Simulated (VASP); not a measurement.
# GePt: free energy less that at the narrowest width against fermi-Dirac width σ, fitted and tested on a withheld row

System: GePt, 4 Ge and 4 Pt in the cell, space group Pnma. From the study “How speed settings and smearing change a VASP run on GePt”.

Method: convergence of LDA results with the smearing; plane waves and PAW (VASP 6.6.1). No setting beats the 7 s of PREC = Normal by a fifth or more; the slowest converged run is ISYM = 0, at 15 s. On a shared host such times are rough.

One cell and one 4×5×3 mesh.

The table, with one value held back:

```tsv
Fermi-Dirac width σ (eV)	free energy less that at the narrowest width (meV/atom)
0.01	0.0
0.05	-1.8
0.1	-5.4
0.2	?
0.5	-132.9
```

Q: Choose a law, fit it, and give the withheld free energy less that at the narrowest width (fermi-Dirac width σ = 0.2 eV).

**Law.** In a metal whose density of states N is smooth at the Fermi level, smearing lowers the free energy by π² N σ²/6; the slope and curvature of N add a term in σ⁴, so the fit is a parabola in s = σ². In symbols, F = c0 + c1 s + c2 s², with free energy less that at the narrowest width in meV/atom.

**Fit.** Least squares on 4 rows gives c0 = -0.17311, c1 = -530.195 and c2 = -2.848.

```tsv
Fermi-Dirac width σ (eV)	s	computed	fit	computed − fit
0.01	1.000e-4	0.0	-0.23	0.23
0.05	0.0025	-1.8	-1.50	-0.30
0.1	0.01	-5.4	-5.48	0.08
0.5	0.25	-132.9	-132.90	0.00
```

The linear term gives N = 0.32 states per eV and atom, an average over the width; on a finite mesh the narrowest widths see single levels, not a smooth N.

**Prediction.** At fermi-Dirac width σ = 0.2 eV, s = 0.04, so the law predicts -21.39 meV/atom. The computed value is -19.9 meV/atom, 1.49 above the prediction. The row lies between fitted rows, so this is an interpolation.

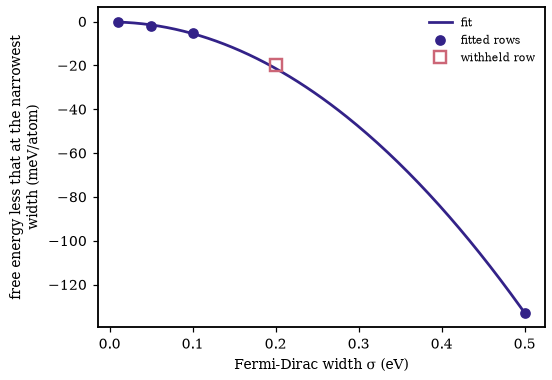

The rows, the fitted law and the withheld row.

Wall times in the study that this comes from, which may hold more runs than are used here (VASP, SCF, LDA, GePt, 8 atoms, k-mesh 4×5×3, cutoff 410 eV): 24 runs, 7 to 15 s each, on 8 MPI ranks of AMD EPYC 7R43 (Zen 3), shared host.

[Lines on the potential files, build, host, timing and source positions are cut from VASP's logs without a mark.]

[Logs are printed without paths, hosts, clocks, repeated set-up lines and the standing remarks that a program may print on its own settings, such as how far it seeks lower states.]

[Hosts, paths, dates, database ids (printed as entryN), source tags and the programs' standing remarks are cut or masked in the printed files.]

[A measured line is paired with the nearest computed mode of its activity, which favours agreement.]

[In band tables of VASP the shares of atoms and orbitals are scaled to a sum of 1 inside the atoms' spheres.]
